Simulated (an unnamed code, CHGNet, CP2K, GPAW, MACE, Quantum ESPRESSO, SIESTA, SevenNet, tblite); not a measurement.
# CP2K on NbH2(331) slab (72 atoms): settings against a plane-wave reference

Aim: run NbH2(331) slab (72 atoms) in CP2K and see how near its forces come to a plane-wave reference.

Method: the method is named at each step, in CP2K 2026.2.

## 1. Set-up

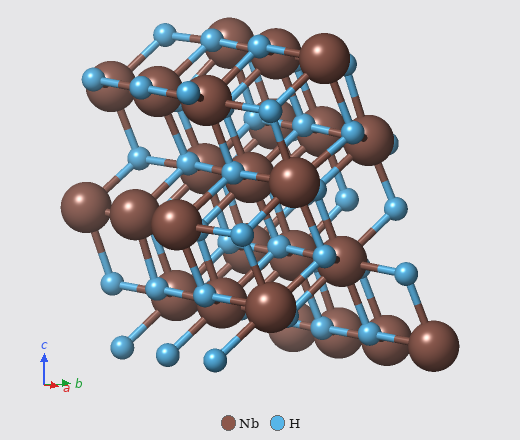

The starting structure, seen from the side, with the c axis up (niobium brown, hydrogen blue). Some periodic images of atoms are drawn too.

The cell holds 72 atoms: 24 Nb and 48 H. Cell: a = 9.680 Å, b = 7.215 Å, c = 21.851 Å, α = 90.0°, β = 90.0°, γ = 102.9°. It derives from NbH2 (fluorite-type). Fluorite-type NbH2 (a = 4.563 Å), (331) slab of 8 repeat layers, 3 x 1 surface cells, 14 Å of vacuum; atoms within 2.51 Å of the bottom held; not relaxed, displaced by a Gaussian of 0.02 Å. Then every atom was moved at random, 0.05 Å r.m.s. a Cartesian component (hydrogen 0.6 of that). Vacuum lies along c.

The yardstick, on the same geometry:

| Item | Value |
| --- | --- |
| method | Kohn-Sham DFT, PBE, PAW, plane waves (unnamed code); cutoff 420 eV, Γ point, fermi-dirac smearing of 0.05 eV; PAW set soft_2 |
| r.m.s. force component | 0.6904 eV/Å |
| longest force | 2.906 eV/Å |
| SCF cycles | 10 |
| time | 12 s on 4 threads of Arm Neoverse V1, shared host |
| CPU time | 48 s |

## 2. PBE, DZVP-UZH, 600/50 Ry, diagonalisation

Method: Kohn-Sham DFT, PBE, GTH-PBE pseudopotentials, Gaussian and plane waves, DZVP-MOLOPT (UZH set), diagonalisation.

input.inp reads:

```
&GLOBAL
  PROJECT cell
  RUN_TYPE ENERGY_FORCE
  PRINT_LEVEL LOW
&END GLOBAL
&FORCE_EVAL
  METHOD QS
  &DFT
    BASIS_SET_FILE_NAME BASIS_MOLOPT_UZH
    POTENTIAL_FILE_NAME POTENTIAL_UZH
    &MGRID
      CUTOFF 600
      REL_CUTOFF 50
      NGRIDS 5
    &END MGRID
    &QS
      EPS_DEFAULT 1.0E-12
    &END QS
    &SCF
      SCF_GUESS ATOMIC
      EPS_SCF 5.0E-06
      MAX_SCF 200
      ADDED_MOS 36
      &DIAGONALIZATION
        ALGORITHM STANDARD
      &END DIAGONALIZATION
      &SMEAR ON
        METHOD FERMI_DIRAC
        ELECTRONIC_TEMPERATURE [K] 580
      &END SMEAR
      &MIXING
        METHOD BROYDEN_MIXING
        ALPHA 0.2
        NBROYDEN 12
        BETA 0.05
      &END MIXING
      &PRINT
        &RESTART OFF
        &END RESTART
      &END PRINT
    &END SCF
    &XC
      &XC_FUNCTIONAL PBE
      &END XC_FUNCTIONAL
    &END XC
    &PRINT
      &MULLIKEN ON
      &END MULLIKEN
      &HIRSHFELD ON
        SHAPE_FUNCTION DENSITY
      &END HIRSHFELD
      &MO ON
        EIGENVALUES T
        OCCUPATION_NUMBERS T
        MO_INDEX_RANGE 169 192
        &EACH
          QS_SCF 0
        &END EACH
        ADD_LAST NUMERIC
      &END MO
    &END PRINT
  &END DFT
  &SUBSYS
    &CELL
      A 9.67958 0.00000 0.00000
      B -1.61326 7.03206 0.00000
      C 0.00000 0.00000 21.85118
    &END CELL
    &TOPOLOGY
      COORD_FILE_NAME structure.xyz
      COORD_FILE_FORMAT XYZ
    &END TOPOLOGY
    &KIND Nb
      BASIS_SET DZVP-MOLOPT-PBE-GTH-q13
      POTENTIAL GTH-PBE-q13
    &END KIND
    &KIND H
      BASIS_SET DZVP-MOLOPT-PBE-GTH-q1
      POTENTIAL GTH-PBE-q1
    &END KIND
  &END SUBSYS
  &PRINT
    &FORCES ON
    &END FORCES
  &END PRINT
&END FORCE_EVAL
```

structure.xyz reads:

```xyz
72

Nb -1.58503 6.94486 7.26421
H 8.09913 1.01923 7.02406
H 6.46659 5.85018 7.51549
Nb 8.05594 2.54160 8.33251
H 6.44654 3.61617 8.01283
H 6.45109 1.39136 8.57593
Nb 6.47403 5.09121 9.36279
H 8.08260 6.20460 9.10233
H 8.09925 3.98401 9.59551
Nb 6.53851 0.58837 10.38171
H 8.11930 1.74479 10.18199
H 6.44604 6.56844 10.65857
Nb 8.01168 3.20289 11.47362
H 6.48863 4.35756 11.19327
H 6.45341 2.15378 11.65957
Nb 6.36665 5.85672 12.39858
H -1.51790 6.88052 12.24715
H 8.05007 4.76710 12.70690
Nb 6.51815 1.40578 13.50578
H 8.11172 2.51199 13.29338
H 8.02732 0.31961 13.79399
Nb 8.08416 3.98943 14.59178
H 6.47943 5.17482 14.33962
H 6.44326 2.86592 14.83608
Nb 4.85589 6.95105 7.24563
H 4.84605 1.01444 6.99369
H 3.21640 5.84294 7.49474
Nb 4.83624 2.49258 8.28247
H 3.22264 3.63438 8.03424
H 3.20873 1.36640 8.57768
Nb 3.23322 5.07680 9.34378
H 4.83974 6.20586 9.10298
H 4.85455 4.02916 9.67221
Nb 3.25390 0.75981 10.46453
H 4.86762 1.81153 10.14354
H 3.21874 6.51162 10.72696
Nb 4.86807 3.23524 11.43756
H 3.24852 4.37261 11.26625
H 3.16769 2.22797 11.72578
Nb 3.26928 5.81875 12.45932
H 4.80525 6.96842 12.21612
H 4.77904 4.72794 12.72132
Nb 3.29186 1.35972 13.56587
H 4.83674 2.51192 13.23548
H 4.85497 0.28824 13.76581
Nb 4.78038 3.97318 14.54349
H 3.24327 5.07307 14.27472
H 3.23993 2.84721 14.82865
Nb 1.60647 6.92482 7.26683
H 1.63732 1.04377 7.01707
H 0.00470 5.83963 7.55199
Nb 1.62899 2.50911 8.30279
H -0.00752 3.59760 8.07357
H 0.03207 1.40740 8.54316
Nb -0.02705 5.10042 9.34728
H 1.64245 6.24187 9.10692
[... 12 atom lines left out ...]
H 1.59294 0.28156 13.80579
Nb 1.66523 3.93423 14.65209
H 0.06326 5.07300 14.35338
H 0.01299 2.84201 14.79587
```

On the command line:

```
$ OMP_NUM_THREADS=1 mpirun -np 4 cp2k.psmp -i input.inp > output.txt
```

Numbers of over 12 decimals in the logs are rounded to 6 here.

The log of the run:

```text
CP2K| version string:                                       CP2K version 2026.2
 CP2K| Input file name                                                 input.inp
 GLOBAL| Basis set file name                                    BASIS_MOLOPT_UZH
 GLOBAL| Potential file name                                       POTENTIAL_UZH
 GLOBAL| Run type                                                   ENERGY_FORCE
 GLOBAL| Total number of message passing processes                             4
 GLOBAL| Number of threads for this process                                    1
 TOTAL NUMBERS AND MAXIMUM NUMBERS
  Total number of            - Atomic kinds:                                   2
                             - Atoms:                                         72
                             - Shell sets:                                    72
                             - Shells:                                       336
                             - Primitive Cartesian functions:                384
                             - Cartesian basis functions:                    984
                             - Spherical basis functions:                    864
  Maximum angular momentum of- Orbital basis functions:                        3
                             - Local part of the GTH pseudopotential:          2
                             - Non-local part of the GTH pseudopotential:      4
 SCF PARAMETERS         Density guess:                                    ATOMIC
                        max_scf:                                             200
                        eps_scf:                                        5.00E-06
                        added MOs                                        36    0
                        Mixing method:                            BROYDEN_MIXING
                                                charge density mixing in g-space
                        Smear method:                                FERMI_DIRAC
                        Electronic temperature [K]:                        580.0
                        Electronic temperature [a.u.]:                  1.84E-03
                        Accuracy threshold:                             1.00E-10
 Extrapolation method: initial_guess
 Number of electrons:                                                        360
 Number of occupied orbitals:                                                180
 Number of molecular orbitals:                                               216
 Number of orbital functions:                                                864
 Number of independent orbital functions:                                    864
 SCF WAVEFUNCTION OPTIMIZATION
  Step     Update method      Convergence         Total energy    Change
     1 NoMix/Diag. 0.20E+00     0.83793598     -1392.7516361195 -1.39E+03
     2 Broy./Diag. 0.20E+00     1.29380644     -1409.5152992217 -1.68E+01
     3 Broy./Diag. 0.20E+00     1.42419872     -1401.6533102826  7.86E+00
     4 Broy./Diag. 0.20E+00     1.06999061     -1395.2637001003  6.39E+00
[...]
32 Broy./Diag. 0.20E+00     0.00000501     -1386.8853502964  2.07E-05
    33 Broy./Diag. 0.20E+00     0.00000418     -1386.8853472963  3.00E-06
  *** SCF run converged in    33 steps ***
  Electronic density on regular grids:       -359.9999999999        0.0000000001
  Core density on regular grids:              359.9999999997       -0.0000000003
  Total charge density on r-space grids:       -0.0000000001
  Total charge density g-space grids:          -0.0000000001
  Overlap energy of the core charge distribution:               2.6818e-10
  Self energy of the core charge distribution:              -2544.400492
  Core Hamiltonian energy:                                    585.959638
  Hartree energy:                                             752.726640
  Exchange-correlation energy:                               -181.162655
  Electronic entropic energy:                                  -0.00847685
  Fermi energy:                                                 0.099254
  Total energy:                                             -1386.885347
  Total energy (extrapolated to T->0):                      -1386.881109
 MO| EIGENVALUES AND OCCUPATION NUMBERS
 MO|
 MO|  Index      Eigenvalue [a.u.]        Eigenvalue [eV]             Occupation
 MO|    169               0.069103               1.880395               2.000000
 MO|    170               0.071005               1.932141               2.000000
 MO|    171               0.071973               1.958472               1.999999
[...]
MO|    191               0.122277               3.327318               0.000007
 MO|    192               0.123514               3.360992               0.000004
 MO| Sum:                                                             360.000000
 MO| E(Fermi):            0.099254 a.u.          2.700837 eV
 !-----------------------------------------------------------------------------!
                     Mulliken Population Analysis
 #  Atom  Element  Kind  Atomic population                           Net charge
       1     Nb       1         12.619419                              0.380581
       2     H        2          1.202075                             -0.202075
       3     H        2          1.169109                             -0.169109
[...]
71     H        2          1.170919                             -0.170919
      72     H        2          1.198643                             -0.198643
 # Total charge                            360.000000                  0.000000
 !-----------------------------------------------------------------------------!
 !-----------------------------------------------------------------------------!
                           Hirshfeld Charges
  #Atom  Element  Kind  Ref Charge     Population                    Net charge
      1       Nb     1      13.000         12.640                         0.360
      2       H      2       1.000          1.182                        -0.182
      3       H      2       1.000          1.168                        -0.168
[...]
71       H      2       1.000          1.168                        -0.168
     72       H      2       1.000          1.184                        -0.184
  Total Charge                                                            0.001
 !-----------------------------------------------------------------------------!
 ENERGY| Total FORCE_EVAL ( QS ) energy [hartree]          -1386.885368
 FORCES| Atomic forces [hartree/bohr]
 FORCES|   Atom     x               y               z               |f|
 FORCES|      1 -5.18182936E-03  2.38216535E-02  4.37723220E-02   5.01032803E-02
 FORCES|      2 -5.31531731E-04  1.82851908E-03 -1.33691387E-02   1.35040690E-02
 FORCES|      3  7.26249589E-04 -4.80474683E-03 -7.88261650E-03   9.26005796E-03
[...]
FORCES|     71 -3.25152249E-03  3.93578691E-03  7.31419571E-03   8.91965672E-03
 FORCES|     72 -1.72134740E-03  3.05249309E-03  1.74311377E-02   1.77799131E-02
 FORCES| Sum     5.00910986E-06 -7.12980444E-08 -7.74082914E-07
 FORCES| Total atomic force                                       5.06906987E-06
```

Banners, paths, timers and routine set-up lines are dropped from the logs unmarked, and long logs keep their key lines alone; longer cuts are marked.

Compared with the plane-wave run:

```yaml
r_m_s_force_component: 0.6829 eV/Å
r_m_s_difference_of_force_components: 27.96 meV/Å
longest_difference_of_force_vectors: 124.2 meV/Å
force_difference_over_r_m_s_force: 4.05 %
slope_of_forces_against_the_reference_s: 0.9884
correlation_of_force_components: 0.9992
```

Length of the force difference by element (eV/Å):

| element | atoms | mean | most |
| --- | --- | --- | --- |
| H | 48 | 0.018 | 0.034 |
| Nb | 24 | 0.074 | 0.12 |

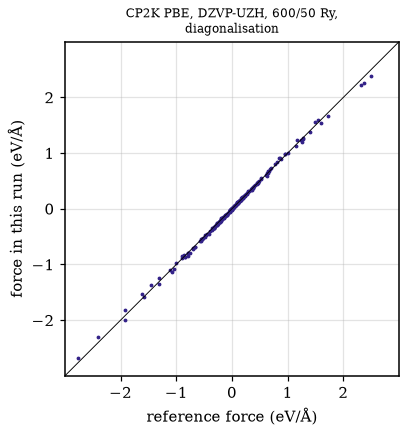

Force components against those of the reference; the line marks equality.

Local excerpt of 11 atoms (numbers count through the whole input) about H38, picked at random; x, y, z are measured from there.

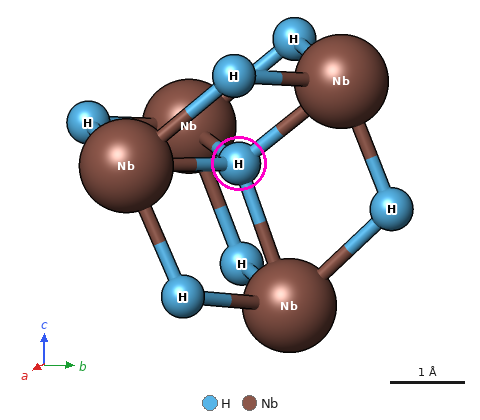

The atoms of the table, within 2.4 Å (arrows a, b, c point along x, y, z); some may hide others; the central atom is ringed.

| atom | x | y | z | distance (Å) | bonds | Hirshfeld charge (e) | Fx | Fy | Fz (eV/Å) |
| --- | --- | --- | --- | --- | --- | --- | --- | --- | --- |
| H38 | 0.00 | 0.00 | 0.00 | 0.00 | 4 | -0.15 | 0.22 | -0.20 | -0.53 |
| Nb40 | 0.02 | 1.45 | 1.19 | 1.87 | 8 | 0.29 | -1.08 | 0.46 | 0.92 |
| Nb61 | -1.53 | -1.13 | 0.23 | 1.91 | 8 | 0.28 | -1.99 | 0.34 | -0.28 |
| Nb37 | 1.62 | -1.14 | 0.17 | 1.99 | 8 | 0.28 | -0.21 | -0.11 | 0.49 |
| Nb31 | -0.02 | 0.70 | -1.92 | 2.05 | 8 | 0.30 | -0.35 | 0.08 | -0.34 |
| H42 | 1.53 | 0.36 | 1.46 | 2.14 | 4 | -0.15 | 0.36 | -0.22 | 0.37 |
| H39 | -0.08 | -2.14 | 0.46 | 2.19 | 4 | -0.16 | 0.97 | -0.80 | 0.50 |
| H36 | -0.03 | 2.14 | -0.54 | 2.21 | 4 | -0.15 | 0.04 | 0.43 | -0.68 |
| H66 | -1.69 | 0.31 | 1.46 | 2.26 | 4 | -0.15 | 0.39 | 0.13 | 0.71 |
| H33 | 1.61 | -0.34 | -1.59 | 2.29 | 4 | -0.15 | -0.01 | -0.31 | -0.46 |
| H57 | -1.64 | -0.42 | -1.65 | 2.36 | 4 | -0.15 | -0.01 | 0.12 | 0.00 |

Forces lie 4.0 % from the reference's.

The difference per atom is largest on Nb (0.074 eV/Å on average, against 0.018 on H).

## 3. PBE, TZVP-UZH, 600/50 Ry, diagonalisation

Method: Kohn-Sham DFT, PBE, GTH-PBE pseudopotentials, Gaussian and plane waves, TZVP-MOLOPT (UZH set), diagonalisation.

input.inp: that of step 2 with these lines changed.

```diff
@@ -68,8 +68,32 @@
     &END CELL
-    &TOPOLOGY
-      COORD_FILE_NAME structure.xyz
-      COORD_FILE_FORMAT XYZ
-    &END TOPOLOGY
+    &COORD
+      SCALED
+      Nb 0.00085 0.98760 0.33244
+      H 0.86088 0.14494 0.32145
+      H 0.80672 0.83193 0.34394
+      Nb 0.89250 0.36143 0.38133
+      H 0.75170 0.51424 0.36670
+      H 0.69944 0.19786 0.39247
+      Nb 0.78950 0.72400 0.42848
+      H 0.98207 0.88233 0.41656
+      H 0.93116 0.56655 0.43913
+      Nb 0.68944 0.08367 0.47511
+      H 0.88016 0.24812 0.46597
+      H 0.82162 0.93407 0.48778
+      Nb 0.90360 0.45547 0.52508
+      H 0.77362 0.61967 0.51225
+      H 0.71775 0.30628 0.53359
+      Nb 0.79655 0.83286 0.56741
+      H 0.00626 0.97845 0.56048
+      H 0.94464 0.67791 0.58152
+      Nb 0.70671 0.19991 0.61808
+      H 0.89756 0.35722 0.60836
+[... 48 atom lines left out ...]
+      H 0.17124 0.04004 0.63181
+      Nb 0.26528 0.55947 0.67054
+      H 0.12677 0.72141 0.65687
+      H 0.06870 0.40415 0.67712
+    &END COORD
     &KIND Nb
-      BASIS_SET DZVP-MOLOPT-PBE-GTH-q13
+      BASIS_SET TZVP-MOLOPT-PBE-GTH-q13
       POTENTIAL GTH-PBE-q13
@@ -77,3 +101,3 @@
     &KIND H
-      BASIS_SET DZVP-MOLOPT-PBE-GTH-q1
+      BASIS_SET TZVP-MOLOPT-PBE-GTH-q1
       POTENTIAL GTH-PBE-q1
```

The log of the run:

```text
CP2K| version string:                                       CP2K version 2026.2
 CP2K| Input file name                                                 input.inp
 GLOBAL| Basis set file name                                    BASIS_MOLOPT_UZH
 GLOBAL| Potential file name                                       POTENTIAL_UZH
 GLOBAL| Run type                                                   ENERGY_FORCE
 GLOBAL| Total number of message passing processes                             4
 GLOBAL| Number of threads for this process                                    1
 TOTAL NUMBERS AND MAXIMUM NUMBERS
  Total number of            - Atomic kinds:                                   2
                             - Atoms:                                         72
[... lines left out ...]
                        Smear method:                                FERMI_DIRAC
[... lines left out ...]
 Number of electrons:                                                        360
[... lines left out ...]
  Step     Update method    Convergence         Total energy    Change
[... lines left out ...]
  *** SCF run converged in    35 steps ***
[... lines left out ...]
  Fermi energy:                                                 0.098676
  Total energy:                                             -1386.917506
  Total energy (extrapolated to T->0):                      -1386.913194
[... lines left out ...]
 MO| E(Fermi):            0.098676 a.u.          2.685114 eV
[... lines left out ...]
       2     H        2          1.194628                             -0.194628
       3     H        2          1.161876                             -0.161876
[...]
71     H        2          1.164191                             -0.164191
      72     H        2          1.194616                             -0.194616
 # Total charge                            360.000000                  0.000000
 !-----------------------------------------------------------------------------!
 !-----------------------------------------------------------------------------!
                           Hirshfeld Charges
  #Atom  Element  Kind  Ref Charge     Population                    Net charge
      1       Nb     1      13.000         12.638                         0.362
      2       H      2       1.000          1.184                        -0.184
      3       H      2       1.000          1.169                        -0.169
[...]
71       H      2       1.000          1.170                        -0.170
     72       H      2       1.000          1.186                        -0.186
  Total Charge                                                            0.001
 !-----------------------------------------------------------------------------!
 ENERGY| Total FORCE_EVAL ( QS ) energy [hartree]          -1386.917531
 FORCES| Atomic forces [hartree/bohr]
 FORCES|   Atom     x               y               z               |f|
 FORCES|      1 -5.15829451E-03  2.39259712E-02  4.42273666E-02   5.05481954E-02
 FORCES|      2 -5.37319796E-04  1.82255138E-03 -1.33057517E-02   1.34407379E-02
 FORCES|      3  7.36583053E-04 -4.71842141E-03 -7.88263373E-03   9.21639679E-03
[...]
FORCES|     71 -3.28292484E-03  3.86040758E-03  7.27701170E-03   8.86765140E-03
 FORCES|     72 -1.73438212E-03  3.03812943E-03  1.73593292E-02   1.77083207E-02
 FORCES| Sum     5.02123256E-06 -3.57570436E-07 -1.06394520E-06
 FORCES| Total atomic force                                       5.14515426E-06
```

Compared with the plane-wave run:

| Item | Value |
| --- | --- |
| r.m.s. force component | 0.6852 eV/Å |
| r.m.s. difference of force components | 24.63 meV/Å |
| longest difference of force vectors | 103.3 meV/Å |
| force difference over r.m.s. force | 3.568 % |
| slope of forces against the reference's | 0.9919 |
| correlation of force components | 0.9994 |

Against the first run (4.0 %), the force difference from the reference is 3.6 %, with 1128 basis functions against 864: the larger basis brings the forces nearer.

The difference per atom is largest on Nb (0.067 eV/Å on average, against 0.015 on H).

[end of part 1 of 3]

[Also dropped from logs without a mark: logging warnings of Python, and SIESTA's first energy breakdown and zero terms.]

[Logs are printed without paths, hosts, clocks, repeated set-up lines and the standing remarks that a program may print on its own settings, such as how far it seeks lower states.]

[Hosts, paths, dates, database ids (printed as entryN), source tags and the programs' standing remarks are cut or masked in the printed files.]

[This study's Quantum ESPRESSO runs used version 7.5.]
